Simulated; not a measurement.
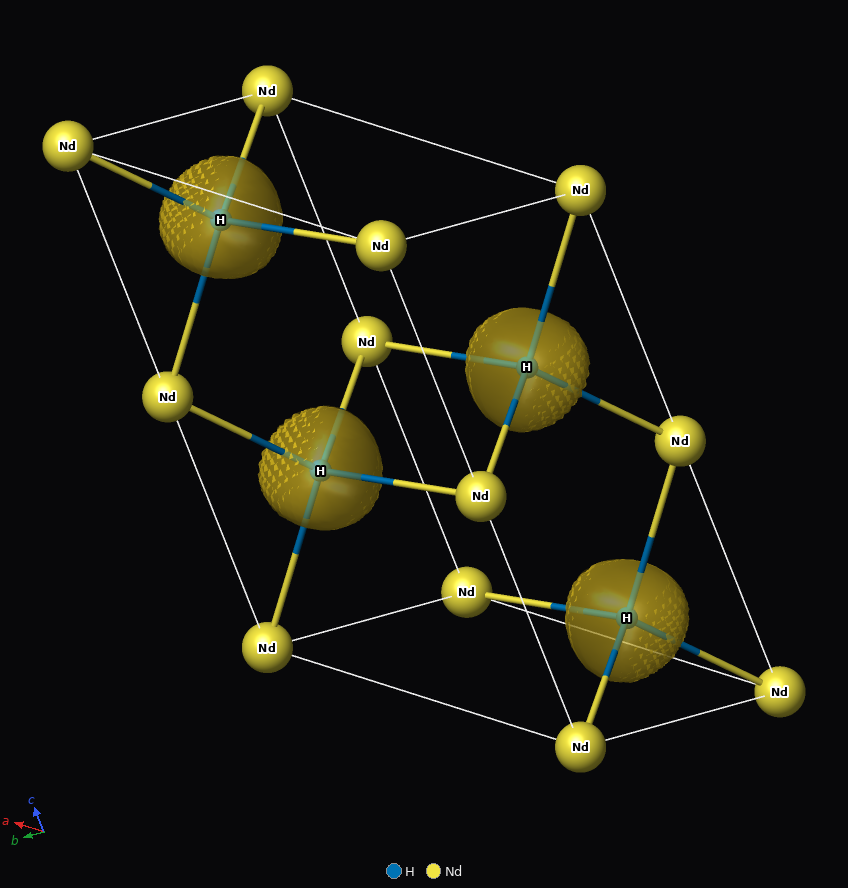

Figure. NdH2. Isosurface of the ELF at 0.85 (yellow), seen at an oblique angle. Core shells are left out. Sticks mark near contacts.

Space group Fm-3m; computed pressure about 3 GPa in this cell; the SCF solution may not be the lowest one; Hubbard U of 2.56 eV on Nd f only; site moments Nd: +3.0 μB (×2) in one cell of 6 atoms (parallel moments (a ferromagnetic arrangement) in this solution); spin-polarised.

The calculation used DFT, PAW plane waves, PBE+U.

Core electrons are frozen (PAW), and the valence fields are smoothed inside the atomic spheres.

```cif
data_structure
_symmetry_space_group_name_H-M 'P 1'
_symmetry_Int_Tables_number 1
_cell_length_a 3.8363
_cell_length_b 3.8363
_cell_length_c 7.6725
_cell_angle_alpha 60.000
_cell_angle_beta 60.000
_cell_angle_gamma 60.000
_cell_volume 79.84
loop_
_atom_site_label
_atom_site_type_symbol
_atom_site_fract_x
_atom_site_fract_y
_atom_site_fract_z
_atom_site_occupancy
H1 H 0.25000 0.25000 0.12500 1
H2 H 0.25000 0.25000 0.62500 1
H3 H 0.75000 0.75000 0.37500 1
H4 H 0.75000 0.75000 0.87500 1
Nd1 Nd 0.00000 0.00000 0.00000 1
Nd2 Nd 0.00000 0.00000 0.50000 1
```

### Describe the localisation domains.

At this value the surface marks out four regions around hydrogen nuclei, counted in one cell of 6 atoms. Any copies at cell faces, edges or corners count once. Along the contacts the grid gives the following. Nd–H (2.35 Å): the ELF climbs to about 1 towards the hydrogen.

### What Bader charges does the calculation give?

Electrons move from Nd towards H. Bader charges: H −0.73 and Nd +1.47 e.

Timing: the run behind this (6 atoms in its input) took 92 s of wall time on one thread (processor not recorded). The program was a development build.
